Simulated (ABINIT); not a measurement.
# A GW chain in ABINIT: SnS2 (Berndtite-2T)

Wanted: ground state, empty states, screening and self-energy for SnS2 (Berndtite-2T).

Method: PBE and many-body steps on it, plane waves, in ABINIT 10.8.3.

The database entry behind the starting cell differs from later determinations by our own check (c about 0.5 % short), so it need not match the best structure at ambient conditions.

### Step 1. The starting structure

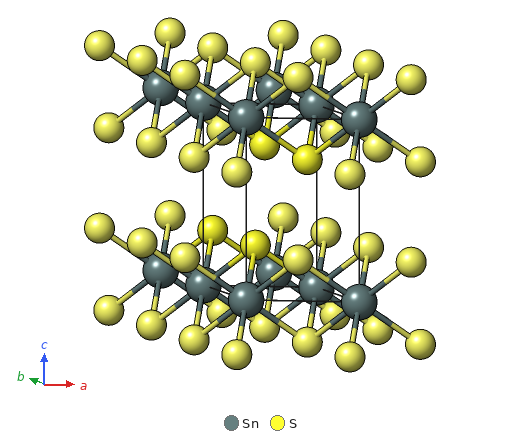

Start, viewed slightly off an axis; tin teal, sulfur yellow. 1×2×1 cells are drawn. Some periodic images of atoms are drawn too.

Coordinates:

```cif
data_structure
_symmetry_space_group_name_H-M 'P 1'
_symmetry_Int_Tables_number 1
_cell_length_a 3.6390
_cell_length_b 3.6390
_cell_length_c 5.8680
_cell_angle_alpha 90.000
_cell_angle_beta 90.000
_cell_angle_gamma 120.000
_cell_volume 67.30
loop_
_atom_site_label
_atom_site_type_symbol
_atom_site_fract_x
_atom_site_fract_y
_atom_site_fract_z
_atom_site_occupancy
Sn1 Sn 0.00000 0.00000 0.00000 1
S2 S 0.33333 0.66667 0.25000 1
S3 S 0.66667 0.33333 0.75000 1
```

The cell and positions come from the Crystallography Open Database and are kept as given unless a step says otherwise.

### Step 2. Ground state

This step: ABINIT 10.8.3; DFT, PBE with spin-orbit coupling, plane waves, norm-conserving pseudopotentials.

The ground-state density comes first.

run.abi reads:

```
acell 3*1.0 Angstrom
rprim 
  3.639000000016 -0.000000000004 0.000000000000
  -1.819500000005 3.151466444388 0.000000000000
  0.000000000000 0.000000000000 5.868000000000
ntypat 2
znucl 50 16
natom 3
typat 1 2 2
xred 
  0.000000000000 0.000000000000 0.000000000000
  0.333333333333 0.666666666667 0.250000000000
  0.666666666667 0.333333333333 0.750000000000
pp_dirpath "pseudos"
pseudos "Sn.upf, S.upf"
ecut 38
nspinor 2
ngkpt 6 6 4
nshiftk 1
shiftk 0 0 0
kptopt 1
chksymbreak 0
nband 44
occopt 1
tolvrs 1e-10
nstep 60
prtwf 0
optforces 0
optstress 0
indata_prefix "in"
outdata_prefix "out"
tmpdata_prefix "tmp"
```

The run is started by

```sh
$ OMP_NUM_THREADS=1 mpirun -n 4 abinit run.abi > log
```

Numbers of over 12 decimals in the logs are rounded to 6 here.

The program printed:

```text
.Version 10.8.3 of ABINIT. v10.8.2 released Aug 2026.

 Symmetries : space group P-3 m 1 (#164); Bravais hP (primitive hexag.)
================================================================================
 Values of the parameters that define the memory need of the present run
     intxc =       0    ionmov =       0      iscf =       7    lmnmax =      17
     lnmax =      17     mgfft =      64  mpssoang =       5    mqgrid =    3078
     natom =       3  nloc_mem =       1    nspden =       1   nspinor =       2
    nsppol =       1      nsym =      12    n1xccc =    2501    ntypat =       2
    occopt =       1   xclevel =       2
-    mband =          44        mffmem =           1         mkmem =           6
       mpw =        5155          nfft =      102400          nkpt =          24
================================================================================
  Rough estimation (10% accuracy) of disk space for files :
================================================================================

--------------------------------------------------------------------------------
------------- Echo of variables that govern the present computation ------------
--------------------------------------------------------------------------------
 -outvars: echo values of preprocessed input variables --------
            acell      1.8897261259E+00  1.8897261259E+00  1.8897261259E+00 Bohr

      chksymbreak           0
             ecut      3.80000000E+01 Hartree
-          fftalg         312

              ixc     -101130
              kpt      0.00000000E+00  0.00000000E+00  0.00000000E+00
                       1.66666667E-01  0.00000000E+00  0.00000000E+00
                       3.33333333E-01  0.00000000E+00  0.00000000E+00
                       5.00000000E-01  0.00000000E+00  0.00000000E+00
                       1.66666667E-01  1.66666667E-01  0.00000000E+00
                       3.33333333E-01  1.66666667E-01  0.00000000E+00
                       3.33333333E-01  3.33333333E-01  0.00000000E+00
                       0.00000000E+00  0.00000000E+00  2.50000000E-01
                       1.66666667E-01  0.00000000E+00  2.50000000E-01
   [... 13 further rows ...]
                       3.33333333E-01  1.66666667E-01  5.00000000E-01
                       3.33333333E-01  3.33333333E-01  5.00000000E-01
         kptrlatt        6    0    0      0    6    0      0    0    4
          kptrlen      4.12602802E+01
P           mkmem           6
            natom           3
            nband          44
            ngfft          40      40      64
             nkpt          24
          nspinor           2
            nstep          60
             nsym          12
           ntypat           2
              occ      1.000000  1.000000  1.000000  1.000000  1.000000  1.000000
                       1.000000  1.000000  1.000000  1.000000  1.000000  1.000000
                       1.000000  1.000000  1.000000  1.000000  1.000000  1.000000
                       1.000000  1.000000  1.000000  1.000000  1.000000  1.000000
                       1.000000  1.000000  1.000000  1.000000  1.000000  1.000000
                       1.000000  1.000000  1.000000  1.000000  0.000000  0.000000
                       0.000000  0.000000  0.000000  0.000000  0.000000  0.000000
                       0.000000  0.000000
        optforces           0
        optstress           0
            prtwf           0
            rprim      3.6390000000E+00 -4.0000000000E-12  0.0000000000E+00
[...]
spgroup         164

           tolvrs      1.00000000E-10

             xred      0.0000000000E+00  0.0000000000E+00  0.0000000000E+00
[...]
znucl       50.00000   16.00000

================================================================================

 chkinp: Checking input parameters for consistency.

================================================================================
== DATASET  1 ==================================================================
-   mpi_nproc: 4, omp_nthreads: 1 (-1 if OMP is not activated)

--- !DatasetInfo
iteration_state: {dtset: 1, }
dimensions: {natom: 3, nkpt: 24, mband: 44, nsppol: 1, nspinor: 2, nspden: 1, mpw: 5155, }
cutoff_energies: {ecut:  38.0, pawecutdg:  -1.0, }
electrons: {nelect:   3.40000000E+01, charge:   0.00000000E+00, occopt:   1.00000000E+00, tsmear:   1.00000000E-02, }

 Real(R)+Recip(G) space primitive vectors, cartesian coordinates (Bohr,Bohr^-1):
 R(1)=  6.8767134  0.0000000  0.0000000  G(1)=  0.1454183  0.0839573  0.0000000
 R(2)= -3.4383567  5.9554085  0.0000000  G(2)=  0.0000000  0.1679146  0.0000000
 R(3)=  0.0000000  0.0000000 11.0889129  G(3)=  0.0000000  0.0000000  0.0901802
 Unit cell volume ucvol=  4.5413131E+02 bohr^3
 Angles (23,13,12)=  9.00000000E+01  9.00000000E+01  1.20000000E+02 degrees

 getcut: wavevector=  0.0000  0.0000  0.0000  ngfft=  40  40  64
         ecut(hartree)=     38.000   => boxcut(ratio)=   2.07986

--- Pseudopotential description ------------------------------------------------
- Sn Generated using ONCVPSP code by D. R. Hamann
- 50.00000  22.00000  180506                  znucl, zion, pspdat
12 -101130 2 -1 1668                          pspcod,pspxc,lmax,lloc,mmax
     nproj     2     4     3     0
     spin-orbit psp
        nprojso     4     4     0
  pspatm : epsatm=   27.32337284
         --- l  ekb(1:nproj) -->
[...]
1    4.026533   -0.265618   -0.003545    0.000274
             2   -2.337209   -0.597339   -0.000037
  spin-orbit 1    0.545900   -0.136511    0.026545   -0.002101
  spin-orbit 2    0.062527    0.018109   -0.000638   -0.000024
 pspatm: atomic psp has been read  and splines computed

- S Generated using ONCVPSP code by D. R. Hamann
- 16.00000   6.00000  180416                  znucl, zion, pspdat
12 -101130 2 -1 1146                          pspcod,pspxc,lmax,lloc,mmax
     nproj     2     3     2     0
     spin-orbit psp
        nprojso     3     3     0
  pspatm : epsatm=    9.02154350
         --- l  ekb(1:nproj) -->
[...]
1    3.228904    0.888476    0.000329
[...]
spin-orbit 1    0.096764   -0.027776    0.009511
  spin-orbit 2    0.001615    0.000361   -0.000189
 pspatm: atomic psp has been read  and splines computed

   1.54245963E+03                                ecore*ucvol(ha*bohr**3)
--------------------------------------------------------------------------------

_setup2: Arith. and geom. avg. npw (full set) are    5081.979    5081.955

================================================================================

--- !BeginCycle
iteration_state: {dtset: 1, }
solver: {iscf: 7, nstep: 60, nline: 4, wfoptalg: 0, }
tolerances: {tolvrs: 1.00E-10, }

     iter   Etot(hartree)      deltaE(h)  residm     vres2
 ETOT  1  -243.06784250097    -2.431E+02 3.637E-01 3.364E+02
 ETOT  2  -243.63685471152    -5.690E-01 2.120E-02 7.995E+01
 ETOT  3  -243.64474546782    -7.891E-03 2.394E-03 1.773E+00
 ETOT  4  -243.64483718476    -9.172E-05 3.823E-04 1.196E-01
 ETOT  5  -243.64484551382    -8.329E-06 3.970E-04 2.692E-02
 ETOT  6  -243.64485160524    -6.091E-06 2.795E-04 3.188E-03
 ETOT  7  -243.64485180423    -1.990E-07 2.656E-04 6.383E-05
 ETOT  8  -243.64485180577    -1.540E-09 2.014E-04 3.547E-05
 ETOT  9  -243.64485180774    -1.967E-09 1.675E-04 1.510E-07
 ETOT 10  -243.64485180777    -3.192E-11 1.438E-04 5.368E-09
 ETOT 11  -243.64485180774     2.768E-11 8.918E-05 1.770E-10
 ETOT 12  -243.64485180776    -1.515E-11 1.040E-04 5.357E-12

 At SCF step   12       vres2   =  5.36E-12 < tolvrs=  1.00E-10 =>converged.

--- !ResultsGS
iteration_state: {dtset: 1, }
comment   : Summary of ground state results
lattice_vectors:
- [  6.8767134,  -0.0000000,   0.0000000, ]
- [ -3.4383567,   5.9554085,   0.0000000, ]
- [  0.0000000,   0.0000000,  11.0889129, ]
lattice_lengths: [   6.87671,    6.87671,   11.08891, ]
lattice_angles: [ 90.000,  90.000, 120.000, ] # degrees, (23, 13, 12)
lattice_volume:   4.5413131E+02
convergence: {deltae: -1.515E-11, res2:  5.357E-12, residm:  1.040E-04, diffor:  0.000E+00, }
etotal    :  -2.43644852E+02
entropy   :   0.00000000E+00
fermie    :   1.79076928E-01
cartesian_stress_tensor: null
pressure_GPa: null
xred      :
- [  0.0000E+00,   0.0000E+00,   0.0000E+00, Sn]
- [  3.3333E-01,   6.6667E-01,   2.5000E-01,  S]
- [  6.6667E-01,   3.3333E-01,   7.5000E-01,  S]
cartesian_forces: null
force_length_stats: {min: null, max: null, mean: null, }

 Integrated electronic density in atomic spheres:
 ------------------------------------------------
 Atom  Sphere_radius  Integrated_density
[...]
2        2.00000          3.88012595
    3        2.00000          3.88012595
================================================================================

 ----iterations are completed or convergence reached----

 Mean square residual over all n,k,spin=   17.299E-08; max=  10.396E-05
 reduced coordinates (array xred) for    3 atoms
       0.000000000000      0.000000000000      0.000000000000
       0.333333333333      0.666666666667      0.250000000000
       0.666666666667      0.333333333333      0.750000000000
 rms dE/dt=  0.0000E+00; max dE/dt=  0.0000E+00; dE/dt below (all hartree)
    1       0.000000000000      0.000000000000      0.000000000000
    2       0.000000000000      0.000000000000      0.000000000000
    3       0.000000000000      0.000000000000      0.000000000000

 cartesian coordinates (angstrom) at end:
    1      0.000000     0.000000     0.000000
    2      2e-12     2.100978     1.467000
    3      1.819500     1.050489     4.401000
 length scales=  1.889726125908  1.889726125908  1.889726125908 bohr
              =  1.000000000000  1.000000000000  1.000000000000 angstroms
 prteigrs : about to open file out_EIG
 Fermi (or HOMO) energy (hartree) =   0.17908   Average Vxc (hartree)=  -0.36263
 Eigenvalues (hartree) for nkpt=  24  k points:
 kpt#   1, nband= 44, wtk=  0.00694, kpt=  0.0000  0.0000  0.0000 (reduced coord)
  -4.55793   -4.55793   -3.12657   -3.12657   -2.84855   -2.84855   -2.84840   -2.84840
  -0.61384   -0.61384   -0.61265   -0.61265   -0.57660   -0.57660   -0.57479   -0.57479
  -0.57456   -0.57456   -0.33137   -0.33137   -0.25462   -0.25462   -0.02955   -0.02955
   0.15140    0.15140    0.15721    0.15721    0.16383    0.16383    0.16548    0.16548
   0.17908    0.17908    0.25133    0.25133    0.31191    0.31191    0.37147    0.37147
   0.38574    0.38574    0.50577    0.50577
 prteigrs : prtvol=0 or 1, do not print more k-points.

--- !EnergyTerms
iteration_state     : {dtset: 1, }
comment             : Components of total free energy in Hartree
kinetic             :  8.49367885006544E+01
hartree             :  1.00339399394745E+02
xc                  : -3.34138168526338E+01
Ewald energy        : -1.11605022302957E+02
psp_core            :  3.39650577671493E+00
local_psp           : -2.84235728710054E+02
non_local_psp       : -3.06297761422739E+00
total_energy        : -2.43644851807758E+02
total_energy_eV     : -6.62991416938571E+03
band_energy         : -3.27449663931911E+01

== END DATASET(S) ==============================================================
================================================================================

 -outvars: echo values of variables after computation  --------
           etotal     -2.4364485181E+02
            nband          44
             nkpt          24
          spgroup         164
 [... the other variables as echoed above ...]

 Calculation completed.
```

It took 2.9 min on 4 MPI ranks of Arm Neoverse V1, shared host; peak memory 0.52 GiB; 12 min of CPU time.

Numbers from this step:

* total energy: -6629.9142 eV
* gap: 1.459 eV
* k of the valence top: 0, 0, 0
* k of the conduction bottom: 0.5, 0, 0.25
* least direct gap: 1.949 eV

The gap is indirect, with the least direct gap 0.49 eV higher.

(Continued in part 2 of 3.)

[Paths, hosts, dates, memory and timing lines, banners, echoed tables and standing remarks are left out of the program output.]

[Logs are printed without paths, hosts, clocks, repeated set-up lines and the standing remarks that a program may print on its own settings, such as how far it seeks lower states.]

[Runs of the session that timed out or met a known fault of the program may be left out.]

[Hosts, paths, dates, database ids (printed as entryN), source tags and the programs' standing remarks are cut or masked in the printed files.]

[G0W0 gaps are taken among the corrected bands and points alone; a level outside them can change the order at an edge.]

[Where the unnamed code stands beside ABINIT at settings called matched, ABINIT's density can come from a denser mesh and the files from another edition; pairs whose starting gaps differed by over 0.03 eV were left out, so agreement reads better than it is.]
